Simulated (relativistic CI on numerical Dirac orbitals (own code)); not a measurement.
# Ba VII (Ba⁶⁺): levels and lines

Aim: the low levels of Ba⁶⁺, their labels and the strongest lines; runs with one setting changed show what the result hangs on. Configuration energies are shifted onto measured levels.

Program: relativistic CI on numerical Dirac orbitals (own code) version 4. Level of theory: Dirac-Coulomb-Breit CI, KLI orbitals optimised for each configuration, model QED (radiative potential, 1s self-energy scaled to tabulated hydrogen-like ionisation energies), valence Slater integrals scaled by 0.9, configuration energies shifted to the measured levels that pair with them (semi-empirical). These are calculated values, not measurements, unless marked.

### 1 What is computed

```
ion                       : Ba⁶⁺ (Ba VII)
nuclear charge            : 56
electrons                 : 50
isotope                   : A = 138
first configuration typed : [Kr] 4d10 5s2 5p2
```

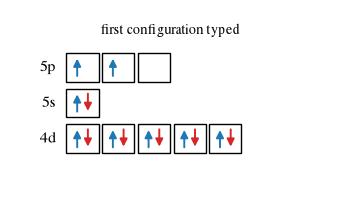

Outer shells as boxes.

### 2 CI with the chosen configurations

The run's settings:

```ini
atom Ba  Z=56  charge=6  electrons=50
nucleus A=138  rms_radius_fm=4.8378
hamiltonian dirac-coulomb  breit=on  qed=on  c_scale=1
orbitals kli  potential=per-configuration
slater_scale 0.9
correlation fit
mixing on
configurations
  [Kr] 4d10 5s2 5p2
  [Kr] 4d10 5s 5p3
  [Kr] 4d10 5s2 5p 5d
  [Kr] 4d10 5s2 5p 6s
  [Kr] 4d10 4f2 5s2
  [Kr] 4d10 5p4
  [Kr] 4d10 4f 5s2 5p
  [Kr] 4d10 5s2 5d2
  [Kr] 4d10 5s 5p2 5d
  [Kr] 4d10 5s2 5p 5f
  [Kr] 4d10 4f2 5p2
  [Kr] 4d10 4f 5s2 5d
  [Kr] 4d10 4f 5s 5p2
  [Kr] 4d10 5s2 5p 5g
  [Kr] 4d10 5p2 5d2
  [Kr] 4d10 4f2 5s 5p
  [Kr] 4d10 5s 5p2 5f
  [Kr] 4d10 5s2 5p 6p
  [Kr] 4d10 4f 5p3
  [Kr] 4d10 4f 5s 5p 5d
  [Kr] 4d10 5s2 5f2
  [Kr] 4d10 5s 5p2 5g
  [Kr] 4d10 5p3 5d
  [Kr] 4d10 4f 5s2 5f
  [Kr] 4d10 5s2 5p 6d
  [Kr] 4d10 5s 5p 5d2
  [Kr] 4d10 4f 5s2 6s
  [Kr] 4d10 5s2 5d 5f
  [Kr] 4d10 5s 5p2 6s
  [Kr] 4d10 5s2 5p 7s
end
```

Command:

```
$ python run_levels.py task.json out
```

One command runs all members of the session, one after another, from task.json.

Results of the run (chosen fields of its result record, rounded):

```text
status: converged
levels [i, E_cm, J2, conf, term, w_term, jj, w_jj, g, tau_s, breit_cm, qed_cm]:
  - [0, 0, 0, "5s2 5p2", "3P", 0.8486, "5p1/2^2", 0.9181, "-", "-", 0, 0]
  - [1, 15102.144, 2, "5s2 5p2", "3P", 0.9757, "5p1/2 5p3/2", 0.9757, 1.501, 0.01868, -254.2, 31.51]
  - [2, 21208.934, 4, "5s2 5p2", "3P", 0.5823, "5p1/2 5p3/2", 0.9014, 1.299, 0.4301, -290.1, 33.47]
  - [3, 41842.244, 4, "5s2 5p2", "1D", 0.5727, "5p3/2^2", 0.8979, 1.202, 0.005254, -543.7, 61.27]
  - [4, 60271.375, 0, "5s2 5p2", "1S", 0.8342, "5p3/2^2", 0.9068, "-", 0.001478, -542.4, 53.16]
  - [5, 120267.02, 4, "5s 5p3", "5S*", 0.9032, "5s 5p3/2", 0.4801, 1.951, 1.428e-08, -170.5, -393.8]
  - [6, 147392.86, 6, "5s2 5p 4f", "3G", 0.5446, "5p1/2 4f5/2", 0.9256, 0.8697, 0.0001741, -1075, -58.8]
  - [7, 148601.02, 2, "5s 5p3", "3D*", 0.7232, "5s 5p3/2", 0.5295, 0.6634, 7.272e-10, -170, -362.6]
  - [8, 150132.65, 4, "5s 5p3", "3D*", 0.6999, "5s 5p1/2 5p3/2^2", 0.6045, 1.253, 1.255e-09, -237.9, -355.6]
  - [9, 150618.56, 6, "5s2 5p 4f", "3F", 0.4769, "5p1/2 4f7/2", 0.8795, 1.108, 7.502e-06, -1218, -49.34]
  - [10, 152066.81, 4, "5s2 5p 4f", "3F", 0.765, "5p1/2 4f5/2", 0.8419, 0.7583, 3.283e-05, -1088, -54.85]
  - [11, 152220.01, 8, "5s2 5p 4f", "3G", 0.4507, "5p1/2 4f7/2", 0.8966, 1.129, 0.0003596, -1240, -48.76]
  - [12, 156209.67, 6, "5s 5p3", "3D*", 0.8839, "5s 5p1/2 5p3/2^2", 0.8839, 1.333, 1.645e-09, -349.7, -345.2]
  - [13, 166525.66, 6, "5s2 5p 4f", "3G", 0.3556, "5p3/2 4f5/2", 0.8544, 0.9337, 9.117e-06, -1352, -28.71]
  - [14, 168636.14, 8, "5s2 5p 4f", "3F", 0.5223, "5p3/2 4f7/2", 0.6079, 1.157, 9.117e-06, -1444, -23.69]
  - [15, 171246.92, 10, "5s2 5p 4f", "3G", 0.972, "5p3/2 4f7/2", 0.972, 1.2, 0.01448, -1510, -20.85]
  - [16, 172423.4, 0, "5s 5p3", "3P*", 0.9006, "5s 5p1/2 5p3/2^2", 0.9006, "-", 4.382e-10, -326.5, -348.4]
  - [17, 173162.14, 6, "5s2 5p 4f", "3D", 0.693, "5p3/2 4f7/2", 0.7943, 1.253, 2.015e-06, -1459, -24.39]
  - [18, 174533.72, 4, "5s2 5p 4f", "3D", 0.7395, "5p3/2 4f5/2", 0.8342, 1.065, 4.415e-06, -1329, -31.47]
  - [19, 174699.72, 2, "5s 5p3", "3P*", 0.743, "5s 5p1/2 5p3/2^2", 0.6657, 1.372, 3.738e-10, -378.8, -340.8]
  - [20, 175447.43, 4, "5s 5p3", "3P*", 0.3963, "5s 5p1/2 5p3/2^2", 0.359, 1.291, 5.212e-10, -405.7, -294]
  - [21, 177216.89, 2, "5s2 5p 4f", "3D", 0.971, "5p3/2 4f5/2", 0.971, 0.4981, 7.527e-06, -1331, -30.35]
  - [22, 181317.26, 8, "5s2 5p 4f", "1G", 0.8554, "5p3/2 4f5/2", 0.5916, 1.013, 1.483e-05, -1386, -27.81]
  - [23, 185721.86, 4, "5s2 5p 4f", "1D", 0.8171, "5p3/2 4f7/2", 0.861, 1.008, 5.21e-06, -1443, -22.5]
  - [24, 191514.82, 4, "5s2 5p 5d", "1D*", 0.2994, "5s 5p3/2^3", 0.4258, 1.129, 7.54e-10, -577.1, -197.7]
  - [25, 204333.91, 4, "5s2 5p 5d", "3F*", 0.8137, "5p1/2 5d3/2", 0.5838, 0.7262, 4.137e-10, -545.5, -41.3]
  - [26, 206314.27, 2, "5s 5p3", "3S*", 0.5562, "5s 5p1/2 5p3/2^2", 0.5967, 1.577, 3.575e-11, -219.8, -385.1]
  - [27, 210413.57, 6, "5s2 5p 5d", "3F*", 0.8852, "5p1/2 5d5/2", 0.6565, 1.092, 4.14e-10, -642.6, 8.841]
  - [28, 224296.48, 8, "5s2 5p 5d", "3F*", 0.9556, "5p3/2 5d5/2", 0.9556, 1.25, 1.067e-08, -883, 38.88]
  - [29, 224860.64, 2, "5s2 5p 5d", "3P*", 0.1948, "5p1/2 5d3/2", 0.5352, 1.132, 3.576e-11, -532.7, -146.9]
  - [30, 225509.23, 4, "5s2 5p 5d", "3P*", 0.4762, "5p1/2 5d5/2", 0.7421, 1.31, 3.292e-11, -537.9, -70.35]
  - [31, 229504.37, 2, "5s2 5p 5d", "3D*", 0.4027, "5s 5p3/2^3", 0.2627, 1.024, 2.792e-11, -556.4, -195.4]
  - [32, 240654.08, 4, "5s2 5p 5d", "3D*", 0.3915, "5p3/2 5d3/2", 0.6344, 1.065, 2.597e-11, -722.7, -78.48]
  - [33, 242011.27, 6, "5s2 5p 5d", "3D*", 0.6964, "5p3/2 5d5/2", 0.3727, 1.295, 2.812e-11, -820, -35.09]
  - [34, 242071.71, 0, "5s2 5p 5d", "3P*", 0.866, "5p3/2 5d3/2", 0.866, "-", 3.437e-11, -769, -8.819]
  - "... 365 more rows left out ..."
lines, the strongest and those to the lowest levels [upper, lower, type, S_au, A_per_s, branching]:
  - [3, 1, "M1", 0.9989, 103, 0.5413]
  - [3, 2, "M1", 1.795, 85.07, 0.4469]
  - [4, 1, "M1", 0.2604, 647.4, 0.9566]
  - [6, 2, "E2", 1.945, 995.7, 0.1734]
  - [9, 1, "E2", 5.39, 3941, 0.02957]
  - [10, 0, "E2", 3.895, 7095, 0.2329]
  - [10, 1, "E2", 1.543, 1666, 0.05469]
  - [11, 2, "E2", 5.711, 2743, 0.9863]
  - [14, 2, "E2", 2.757, 2389, 0.02178]
  - [21, 1, "E2", 1.676, 7004, 0.05272]
  - [22, 2, "E2", 2.223, 2910, 0.04315]
  - [170, 14, "E1", 11.9, 2.067e+10, 0.7381]
  - [172, 15, "E1", 18.42, 2.669e+10, 0.9992]
  - [178, 12, "E1", 13.15, 3.536e+10, 0.9778]
  - [188, 22, "E1", 12.89, 2.164e+10, 0.9238]
  - [282, 28, "E1", 17.55, 3.119e+10, 0.9877]
  - [344, 32, "E1", 11.73, 3.285e+10, 0.6561]
  - [347, 33, "E1", 18.07, 3.911e+10, 0.8857]
n_levels_all: 1269
total_energy [Ha]: -8119.7601022
configurations [conf, odd, states, E_av_cm, breit_Ha, qed_Ha, corr_Ha]:
  - ["5s2 5p2", 0, 15, 39229.5, 6.541, 4.363, -3.205]
  - ["5s 5p3", 1, 40, 184974, 6.542, 4.361, -3.195]
  - ["5s2 5p 5d", 1, 60, 240987, 6.54, 4.363, -3.222]
  - ["5s2 5p 6s", 1, 12, 310224, 6.54, 4.364, -3.245]
  - ["5s2 4f2", 0, 91, 333462, 6.533, 4.362, -3.252]
  - ["5p4", 0, 15, 345279, 6.542, 4.359, -3.226]
  - ["5s2 5p 4f", 0, 84, 175195, 6.537, 4.363, -3.241]
  - ["5s2 5d2", 0, 45, 455929, 6.538, 4.363, -3.217]
  - ["5s 5p2 5d", 0, 300, 376437, 6.54, 4.361, -3.221]
  - ["5s2 5p 5f", 0, 84, 428641, 6.539, 4.363, -3.208]
  - ["5p2 4f2", 0, 1365, 597127, 6.533, 4.359, -3.244]
  - ["5s2 4f 5d", 1, 140, 378641, 6.535, 4.363, -3.232]
  - ["5s 5p2 4f", 1, 420, 307094, 6.537, 4.361, -3.238]
  - ["5s2 5p 5g", 1, 108, 509339, 6.54, 4.363, -3.185]
  - "... 16 more rows left out ..."
radial 5s2 5p2 [Ha, bohr]: {"<r^-3>(5p)": 47.581, "<r^1>(5p)": 1.6992, "<r^2>(5p)": 3.2247, "<r^4>(5p)": 14.736, "F2(5p,5p)": 0.28871, "zeta(5p)": 0.06728}
radial 5s 5p3 [Ha, bohr]: {"<r^1>(5s)": 1.5262, "<r^2>(5s)": 2.5975, "<r^4>(5s)": 9.4981, "<r^-3>(5p)": 47.861, "<r^1>(5p)": 1.6961, "<r^2>(5p)": 3.2134, "<r^4>(5p)": 14.644, "F2(5p,5p)": 0.28912, "G1(5s,5p)": 0.37744, "zeta(5p)": 0.06673}
empirical_shift [conf, shift_cm, paired_levels]:
  - ["5s2 5p2", 0, 5]
  - ["5s 5p3", 1644.8, 6]
  - ["5s2 5p 5d", -5722.4, 6]
  - ["5s2 5p 6s", -13299, 4]
  - ["5s2 4f2", -5722.4, 0]
  - ["5p4", -5827.2, 0]
  - ["5s2 5p 4f", -5722.4, 0]
  - ["5s2 5d2", -5722.4, 0]
  - ["5s 5p2 5d", -5722.4, 0]
  - ["5s2 5p 5f", -5827.2, 0]
  - ["5p2 4f2", -5722.4, 0]
  - ["5s2 4f 5d", -5722.4, 0]
  - ["5s 5p2 4f", -5722.4, 0]
  - ["5s2 5p 5g", -5827.2, 0]
  - "... 16 more rows left out ..."
```

It took 4.1 s on 1 thread of Arm Neoverse V1, shared host.

The same levels in spectroscopic notation (° marks odd parity):

```
                  level  energy (cm⁻¹)  LS purity (%)  jj purity (%)  radiative lifetime (s)
                5p2 3P0            0.0             85             92                       -
                5p2 3P1        15102.1             98             98                   0.019
  5p2 [5p1/2 5p3/2] J=2          21209             58             90                    0.43
      5p2 [5p3/2^2] J=2          41842             57             90                  0.0053
                5p2 1S0          60271             83             91                  0.0015
            5s 5p3 5S°2         120267             90             48                 1.4e-08
5p 4f [5p1/2 4f5/2] J=3         147393             54             93                 0.00017
            5s 5p3 3D°1         148601             72             53                 7.3e-10
            5s 5p3 3D°2         150133             70             60                 1.3e-09
5p 4f [5p1/2 4f7/2] J=3         150619             48             88                 7.5e-06
              5p 4f 3F2         152067             76             84                 3.3e-05
5p 4f [5p1/2 4f7/2] J=4         152220             45             90                 0.00036
            5s 5p3 3D°3         156210             88             88                 1.6e-09
5p 4f [5p3/2 4f5/2] J=3         166526             36             85                 9.1e-06
```

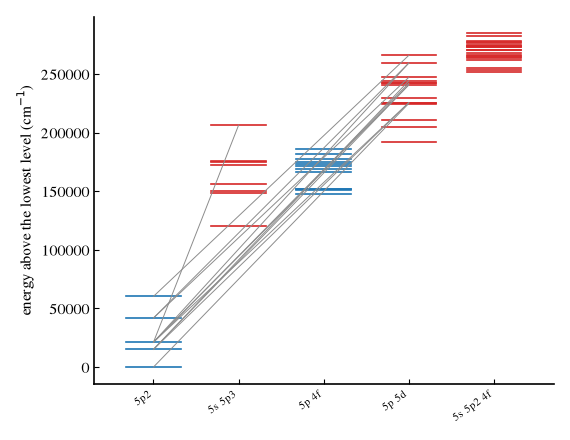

Levels by configuration, even parity blue and odd red; grey lines, where drawn, are strong E1 transitions.

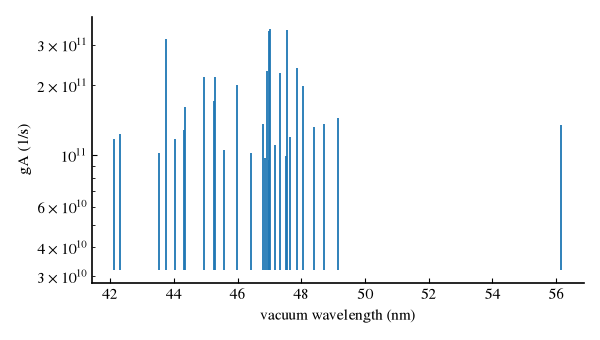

The strongest E1 lines among the lowest 400 of 1269 levels, at the computed wavelengths.

The strongest allowed lines among the lowest 400 of 1269 levels, ranked by gA:

```
                 upper                     lower  wavelength (nm)   A (1/s)
    5d2 3F4 + 5p 5f 3F                5p 5d 3D°3            47.03  3.91e+10
            4f 5d 3H°6                 5p 4f 3G5            47.55  2.67e+10
             5p 5f 3G5                5p 5d 3F°4            46.98  3.12e+10
    5s 5p2 5d 3F4 (ii)               5s 5p3 3D°3            43.74  3.54e+10
            4f 5d 1H°5                 5p 4f 1G4            47.88  2.16e+10
5s 5p2 5d 1F3 + 5d2 3F  5p 5d [5p3/2 5d3/2] J=2°            46.93  3.28e+10
            4f 5d 3H°5                 5p 4f 3F4            47.33  2.07e+10
            5p 5d 3D°3     5p2 [5p1/2 5p3/2] J=2            45.29   3.1e+10
         5s 5p2 5d 5P3               5s 5p3 5S°2            44.94   3.1e+10
            5p 5d 1F°3         5p2 [5p3/2^2] J=2            45.99  2.88e+10
```

(Part 1 of 2 ends here.)
